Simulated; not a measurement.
# Run report: CoO, geometry relaxation (part 1 of 2)

System: CoO (R-3m, 2 atoms in the cell).
Method: DFT, PBE, dispersion d4, plane waves, PAW, PAW set soft_1, Ueff = 3.32 eV on Co d, spin-polarised.

The structure derives from a Materials Project entry. Figures and captions count atoms from 1; the log counts them from 0 in places.

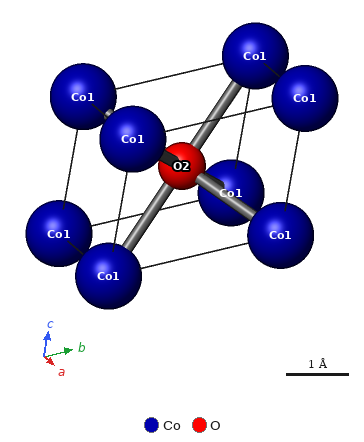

**Figure 1.** The starting structure (ball-and-stick view of the cell of the calculation, seen slightly off an axis; atoms are numbered from 1 in the order of the input).

The input
```yaml
crystal:
  lattice:
    - [1.5368339232, 0.8872914793, 2.4730587429]
    - [-1.5368339232, 0.8872914793, 2.4730587429]
    - [0.0, -1.7745829585, 2.4730587429]
  atoms:
    - { symbol: Co, position: [0.0, 0.0, 0.0], spin: 2.88 }
    - { symbol: O, position: [0.5, 0.5, 0.5], spin: 0.24 }
basis:
  ecutwfc: "500 eV"
kpoints:
  mp_grid: { grid: [12, 12, 12] }
hamiltonian:
  xc: pbe
  pseudopotentials: { kind: paw, paw: { folder: soft_1 } }
  hubbard: { sites: [{ species: Co, l: d, u_eff: 3.32 }] }
  dispersion: d4
scf:
  occupations: { method: gaussian, width: 0.02 }
output:
  forces: true
  eigenvalues: true
  stress: true
magnetization:
  spin_polarized: true
relax:
  adjacent_minimum: "off"
  f_tol: 0.005
  max_steps: 80
  cell: { stress_tol: 0.05 }
```

Machine: 1 thread of Arm Neoverse N1, 98 GiB of memory available, shared host.

Command:
```bash
dft run input.yaml --threads 1 --pin off --max-ram 2048MiB --backend cpu --events-out ev --progress --plain --runs-dir out
```

What the program printed
```
Co: projections on atomic orbitals take those of the free atom [Ne] 3s2 3p6 3d7 4s2, of charge +0.00 (hamiltonian.pseudopotentials.projection_atoms); the dataset's partial waves leave at most 1.3e-6 of an orbital's norm unspanned inside its sphere
O: projections on atomic orbitals take those of the free atom [He] 2s2 2p4, of charge +0.00 (hamiltonian.pseudopotentials.projection_atoms); the dataset's partial waves leave at most 1.9e-8 of an orbital's norm unspanned inside its sphere
Engine: dft, aarch64-unknown-linux-gnu
Pseudopotentials: kind: paw
Pseudopotential: Co, paw, valence charge 17, recommended cutoff 420 eV (normal), [file]
Pseudopotential: O, paw, valence charge 6, recommended cutoff 420 eV (normal), [file]
Functional definition: PBE
  parameter kappa = 0.804
  parameter beta = 0.06672455060314922
  exchange = pbe_x(kappa = kappa, mu = beta*pi^2/3)
  correlation = pbe_c(beta = beta)
Crystal: 2 atoms, lattice volume = 20.234 Å³
Basis set: ecut = 500 eV, 531 PW (Γ), exchange–correlation on 48×48×48 points (8 copies of the dense FFT grid, shifted against one another)
Bands: 18, of which v1, the nominal top of the filled ones, is band 12 counted from 1 (11 counted from 0)
Symmetry: 12 space group operations
Space group: R-3m (ITA 166), of the structure as read, at distance tolerance 2.7e-5 Å
Magnetic group: BNS 166.97 (UNI 1327), of the structure as read, at distance tolerance 2.7e-5 Å
k-points: 189 of 1728
Non-local potential: Co, projectors of the file, l = 0: 3, l = 1: 2, l = 2: 3, l = 3: 1
Non-local potential: O, projectors of the file, l = 0: 2, l = 1: 2, l = 2: 1
PAW form: soft (Blöchl's): semilocal exchange-correlation on the pseudo side does not see the compensation charge
PAW one-centre angular grid: Co, 590 points (default); XC on 64 Gauss nodes
PAW one-centre angular grid: O, 110 points (default); XC on 64 Gauss nodes
Initial density: superposition of atomic densities (chi_scale 0.1, normalization cell, long waves kept (reshape's long-wave potential 0.00 eV rms))
Starting moments: Σ|m| = 3.12 μB on 2 of 2 sites
Initial wavefunctions: pseudopotential atomic-orbital guess
Functional: x = pbe(κ = 0.804, μ = 0.2195149727645171), c = pbe(β = 0.06672455060314922)
SCF iter   1: F=—  HF=-5692.892248 eV  |F-HF|=—  |Δ(HF+E_count)|=         —  Δρ=3.69e-1 (↑1.24e-1 ↓3.69e-1)  dr2=3.54e1  dr2_m=4.09e0  M=1.506 μB ∫|m|=1.506 μB  β_m=0.30  ethr=3.10e-3  ⟨swp⟩=5.0  Hψ=30581  notcnv=0
preconditioner: auto → none  [metal: Δε(μ)=0.002 eV  Ē_g=15.990 eV  σ=0.020 eV  W_gap=0.04  n_scr=8 (ndim 8)  ℏωp=32.0 eV  f_vac=0.000  D(μ)=4.58/eV (n_scr^D=88)  sad-step TF]
SCF iter   2: F=—  HF=-5691.027718 eV  |F-HF|=—  |Δ(HF+E_count)|=    1.86e0  Δρ=1.10e-1 (↑5.85e-2 ↓1.10e-1)  dr2=2.04e0  dr2_m=6.75e-1  M=3.000 μB ∫|m|=3.007 μB  β_m=1.00  ethr=3.10e-3  ⟨swp⟩=3.0  Hψ=18057  notcnv=0  defer=499
SCF iter   3: F=—  HF=-5690.692682 eV  |F-HF|=—  |Δ(HF+E_count)|=   3.35e-1  Δρ=2.99e-2 (↑2.99e-2 ↓2.47e-2)  dr2=3.22e-1  dr2_m=5.95e-3  M=3.000 μB ∫|m|=3.012 μB  β_m=0.30  ethr=3.10e-3  ⟨swp⟩=3.0  Hψ=15453  notcnv=0  defer=477
SCF iter   4: F=—  HF=-5690.862524 eV  |F-HF|=—  |Δ(HF+E_count)|=   1.70e-1  Δρ=2.25e-2 (↑8.41e-3 ↓2.25e-2)  dr2=9.63e-2  dr2_m=1.57e-2  M=2.963 μB ∫|m|=2.972 μB  β_m=0.30  ethr=1.40e-3  ⟨swp⟩=2.7  Hψ=14802  notcnv=0  defer=487
SCF iter   5: F=—  HF=-5690.974100 eV  |F-HF|=—  |Δ(HF+E_count)|=   1.12e-1  Δρ=1.17e-2 (↑7.68e-3 ↓1.17e-2)  dr2=4.33e-2  dr2_m=4.06e-3  M=3.000 μB ∫|m|=3.014 μB  β_m=1.00  ethr=4.19e-4  ⟨swp⟩=2.5  Hψ=10728  notcnv=0  defer=487
SCF iter   6: F=—  HF=-5691.032142 eV  |F-HF|=—  |Δ(HF+E_count)|=   5.80e-2  Δρ=5.70e-3 (↑4.90e-3 ↓5.70e-3)  dr2=1.85e-2  dr2_m=1.40e-4  M=3.000 μB ∫|m|=3.016 μB  β_m=1.00  ethr=1.88e-4  ⟨swp⟩=2.5  Hψ=12704  notcnv=0  defer=482
SCF iter   7: F=—  HF=-5691.065184 eV  |F-HF|=—  |Δ(HF+E_count)|=   3.30e-2  Δρ=3.47e-3 (↑3.27e-3 ↓3.47e-3)  dr2=7.98e-3  dr2_m=2.60e-5  M=3.000 μB ∫|m|=3.017 μB  β_m=0.30  ethr=8.02e-5  ⟨swp⟩=2.0  Hψ=8236  notcnv=0  defer=482
Mixer restart at iter 7: flushing history
spin-set hold released at iteration 7 (site moments contracting): the magnetisation degrees of freedom join the quasi-Newton model from the next iteration; the mixer history was flushed
SCF iter   8: F=—  HF=-5693.793875 eV  |F-HF|=—  |Δ(HF+E_count)|=         —  Δρ=5.82e-2 (↑2.36e-3 ↓5.82e-2)  dr2=1.18e-1  dr2_m=1.59e-1  M=3.000 μB ∫|m|=3.008 μB  β_m=1.00  ethr=3.47e-5  ⟨swp⟩=2.1  Hψ=10153  notcnv=0  defer=482
Mixer restart at iter 8: flushing history
SCF iter   9: F=—  HF=-5691.981197 eV  |F-HF|=—  |Δ(HF+E_count)|=    1.81e0  Δρ=1.35e-2 (↑8.65e-3 ↓1.35e-2)  dr2=5.54e-2  dr2_m=3.49e-3  M=3.000 μB ∫|m|=3.010 μB  β_m=0.30  ethr=2.17e-4  ⟨swp⟩=3.0  Hψ=16149  notcnv=0  defer=552
SCF iter  10: F=—  HF=-5691.966389 eV  |F-HF|=—  |Δ(HF+E_count)|=   1.48e-2  Δρ=4.29e-3 (↑4.29e-3 ↓3.01e-3)  dr2=4.16e-3  dr2_m=1.02e-3  M=3.000 μB ∫|m|=3.009 μB  β_m=0.30  ethr=2.17e-4  ⟨swp⟩=2.7  Hψ=13553  notcnv=0  defer=614
SCF iter  11: F=—  HF=-5691.966330 eV  |F-HF|=—  |Δ(HF+E_count)|=   5.90e-5  Δρ=3.18e-3 (↑1.61e-3 ↓3.18e-3)  dr2=5.88e-4  dr2_m=9.04e-4  M=3.000 μB ∫|m|=3.010 μB  β_m=0.42  ethr=1.81e-5  ⟨swp⟩=2.0  Hψ=9810  notcnv=0  defer=615
Mixer restart at iter 11: flushing history
SCF iter  12: F=—  HF=-5690.392725 eV  |F-HF|=—  |Δ(HF+E_count)|=         —  Δρ=2.25e-3 (↑1.17e-3 ↓2.25e-3)  dr2=6.52e-4  dr2_m=2.86e-4  M=3.000 μB ∫|m|=3.008 μB  β_m=1.00  ethr=2.56e-6  ⟨swp⟩=2.5  Hψ=10567  notcnv=0  defer=615
Mixer restart at iter 12: flushing history
SCF iter  13: F=—  HF=-5691.970508 eV  |F-HF|=—  |Δ(HF+E_count)|=    1.58e0  Δρ=5.59e-3 (↑2.46e-3 ↓5.59e-3)  dr2=9.27e-3  dr2_m=4.91e-4  M=3.000 μB ∫|m|=3.009 μB  β_m=0.42  ethr=2.17e-4  ⟨swp⟩=2.0  Hψ=10144  notcnv=0  defer=615
SCF iter  14: F=—  HF=-5691.969619 eV  |F-HF|=—  |Δ(HF+E_count)|=   8.88e-4  Δρ=3.08e-3 (↑2.94e-3 ↓3.08e-3)  dr2=5.26e-3  dr2_m=9.28e-5  M=3.000 μB ∫|m|=3.009 μB  β_m=0.34  ethr=4.03e-5  ⟨swp⟩=2.8  Hψ=13096  notcnv=0  defer=615
SCF iter  15: F=—  HF=-5691.968422 eV  |F-HF|=—  |Δ(HF+E_count)|=   1.20e-3  Δρ=9.40e-4 (↑6.40e-4 ↓9.40e-4)  dr2=4.65e-5  dr2_m=8.65e-5  M=3.000 μB ∫|m|=3.009 μB  β_m=0.66  ethr=2.29e-5  ⟨swp⟩=2.2  Hψ=10383  notcnv=0  defer=615
SCF iter  16: F=—  HF=-5691.968681 eV  |F-HF|=—  |Δ(HF+E_count)|=   2.59e-4  Δρ=6.87e-4 (↑5.30e-4 ↓6.87e-4)  dr2=1.53e-4  dr2_m=9.74e-6  M=3.000 μB ∫|m|=3.009 μB  β_m=0.58  ethr=2.02e-7  ⟨swp⟩=2.0  Hψ=11719  notcnv=0  defer=615
SCF iter  17: F=—  HF=-5691.968681 eV  |F-HF|=—  |Δ(HF+E_count)|=   1.17e-7  Δρ=2.63e-4 (↑9.13e-5 ↓2.63e-4)  dr2=3.06e-6  dr2_m=5.06e-6  M=3.000 μB ∫|m|=3.009 μB  β_m=0.79  ethr=2.02e-7  ⟨swp⟩=2.0  Hψ=11085  notcnv=0  defer=615
SCF iter  18: F=—  HF=-5691.968697 eV  |F-HF|=—  |Δ(HF+E_count)|=         —  Δρ=4.54e-5 (↑3.05e-5 ↓4.54e-5)  dr2=2.46e-7  dr2_m=1.12e-7  M=3.000 μB ∫|m|=3.009 μB  β_m=1.00  ethr=1.33e-8  ⟨swp⟩=2.0  Hψ=10535  notcnv=0  defer=615
Mixer restart at iter 18: flushing history
SCF iter  19: F=—  HF=-5690.515369 eV  |F-HF|=—  |Δ(HF+E_count)|=         —  Δρ=2.25e-2 (↑3.68e-5 ↓2.25e-2)  dr2=7.85e-2  dr2_m=2.35e-2  M=3.000 μB ∫|m|=3.009 μB  ethr=2.17e-4  ⟨swp⟩=1.5  Hψ=7306  notcnv=0  defer=615
Mixer restart at iter 19: flushing history
SCF iter  20: F=—  HF=-5691.968697 eV  |F-HF|=—  |Δ(HF+E_count)|=         —  Δρ=2.84e-5 (↑2.84e-5 ↓2.64e-5)  dr2=1.63e-7  dr2_m=4.36e-8  M=3.000 μB ∫|m|=3.009 μB  β_m=0.79  ethr=1.07e-9  ⟨swp⟩=4.9  Hψ=28570  notcnv=0  defer=537
SCF iter  21: F=—  HF=-5691.968697 eV  |F-HF|=—  |Δ(HF+E_count)|=   1.18e-7  Δρ=3.24e-5 (↑1.38e-5 ↓3.24e-5)  dr2=3.52e-7  dr2_m=2.18e-8  M=3.000 μB ∫|m|=3.009 μB  β_m=0.75  ethr=7.07e-10  ⟨swp⟩=2.0  Hψ=12593  notcnv=0  defer=542
SCF iter  22: F=—  HF=-5691.968697 eV  |F-HF|=—  |Δ(HF+E_count)|=   3.46e-8  Δρ=2.84e-5 (↑2.30e-5 ↓2.84e-5)  dr2=3.89e-7  dr2_m=5.51e-9  M=3.000 μB ∫|m|=3.009 μB  β_m=0.58  ethr=7.07e-10  ⟨swp⟩=2.1  Hψ=9341  notcnv=0  defer=542
SCF iter  23: F=-5691.968697 eV  HF=-5691.968697 eV  |F-HF|=2.35e-9  |Δ(HF+E_count)|=   7.38e-8  Δρ=6.65e-6 (↑2.73e-6 ↓6.65e-6)  dr2=3.79e-9  dr2_m=2.17e-9  M=3.000 μB ∫|m|=3.009 μB  ethr=4.35e-10  ⟨swp⟩=6.2  Hψ=28383  notcnv=0
SCF 1 converged in 23 iterations: F = -5691.968697 eV  dr2 = 3.79e-9
  greatest PAW one-centre occupation: 1.003 electrons in one spin orbital (limit 2), on the Co atom at site 0 (counted from 0), in its partial waves of l = 1
relax step   1: F+E_penalty+E_count = -5691.96869715 eV  Δ(F+E_penalty+E_count) = +0.000e0 eV  max|allowed force component| = 1.315e-31 eV/Å  Δτ_max = 0.0000 Å  P = -2.933 GPa  Ω = 20.234 Å³  (23 SCF iters, dr2 threshold 1.00e-7 eV, accepted)
Crystal: 2 atoms, lattice volume = 20.029 Å³
Initial density: handed on by an earlier stage of this run
Starting moments: Σ|m| = 3.12 μB on 2 of 2 sites; this step starts from the density that it was given
Initial wavefunctions: those handed on with the density
iter 1 solved again at ethr=1.64e-6 eV; its pass at ethr=3.10e-3 eV (dr2=3.78e-4 eV) is discarded
SCF iter   1: F=—  HF=-5691.971488 eV  |F-HF|=—  |Δ(HF+E_count)|=         —  Δρ=8.84e-4 (↑7.99e-4 ↓8.84e-4)  dr2=3.50e-4  dr2_m=2.76e-5  M=3.000 μB ∫|m|=3.009 μB  β_m=0.30  ethr=1.64e-6  ⟨swp⟩=2.1  Hψ=38676  notcnv=0
preconditioner: auto → none  [insulator: Δε(μ)=1.213 eV  Ē_g=16.104 eV  σ=0.020 eV  W_gap=1.00  n_scr=8 (ndim 8)  ℏωp=32.1 eV  f_vac=0.000  D(μ)=0.00/eV (n_scr^D=0)  ε∞_Penn≈5.0]
SCF iter   2: F=—  HF=-5691.971430 eV  |F-HF|=—  |Δ(HF+E_count)|=   5.76e-5  Δρ=4.63e-4 (↑3.97e-4 ↓4.63e-4)  dr2=4.64e-5  dr2_m=1.22e-5  M=3.000 μB ∫|m|=3.009 μB  β_m=0.33  ethr=1.52e-6  ⟨swp⟩=2.1  Hψ=11021  notcnv=0
SCF iter   3: F=—  HF=-5691.971441 eV  |F-HF|=—  |Δ(HF+E_count)|=   1.11e-5  Δρ=3.21e-4 (↑1.76e-4 ↓3.21e-4)  dr2=1.26e-5  dr2_m=6.69e-6  M=3.000 μB ∫|m|=3.009 μB  β_m=0.46  ethr=2.02e-7  ⟨swp⟩=2.1  Hψ=8298  notcnv=0
SCF iter   4: F=—  HF=-5691.971457 eV  |F-HF|=—  |Δ(HF+E_count)|=   1.52e-5  Δρ=1.28e-4 (↑1.01e-4 ↓1.28e-4)  dr2=2.43e-6  dr2_m=1.27e-6  M=3.000 μB ∫|m|=3.009 μB  β_m=0.50  ethr=5.48e-8  ⟨swp⟩=2.3  Hψ=9281  notcnv=0
SCF iter   5: F=—  HF=-5691.971460 eV  |F-HF|=—  |Δ(HF+E_count)|=   3.36e-6  Δρ=4.93e-5 (↑1.53e-5 ↓4.93e-5)  dr2=1.46e-7  dr2_m=1.64e-7  M=3.000 μB ∫|m|=3.009 μB  β_m=0.75  ethr=8.70e-10  ⟨swp⟩=3.8  Hψ=29634  notcnv=0
SCF iter   6: F=-5691.971461 eV  HF=-5691.971461 eV  |F-HF|=2.49e-8  |Δ(HF+E_count)|=   5.72e-7  Δρ=1.82e-5 (↑6.43e-6 ↓1.82e-5)  dr2=3.97e-8  dr2_m=1.32e-8  M=3.000 μB ∫|m|=3.009 μB  ethr=6.35e-10  ⟨swp⟩=5.0  Hψ=28651  notcnv=0
SCF 2 converged in 6 iterations: F = -5691.971461 eV  dr2 = 3.97e-8
relax step   2: F+E_penalty+E_count = -5691.97146057 eV  Δ(F+E_penalty+E_count) = -2.763e-3 eV  max|allowed force component| = 2.735e-29 eV/Å  Δτ_max = 0.0000 Å  P = -1.223 GPa  Ω = 20.029 Å³  energy of the carried Pulay correction = +1.014e-4 eV  (6 SCF iters, dr2 threshold 2.00e-7 eV, accepted)
Crystal: 2 atoms, lattice volume = 19.886 Å³
iter 1 solved again at ethr=8.24e-7 eV; its pass at ethr=3.10e-3 eV (dr2=1.89e-4 eV) is discarded
```
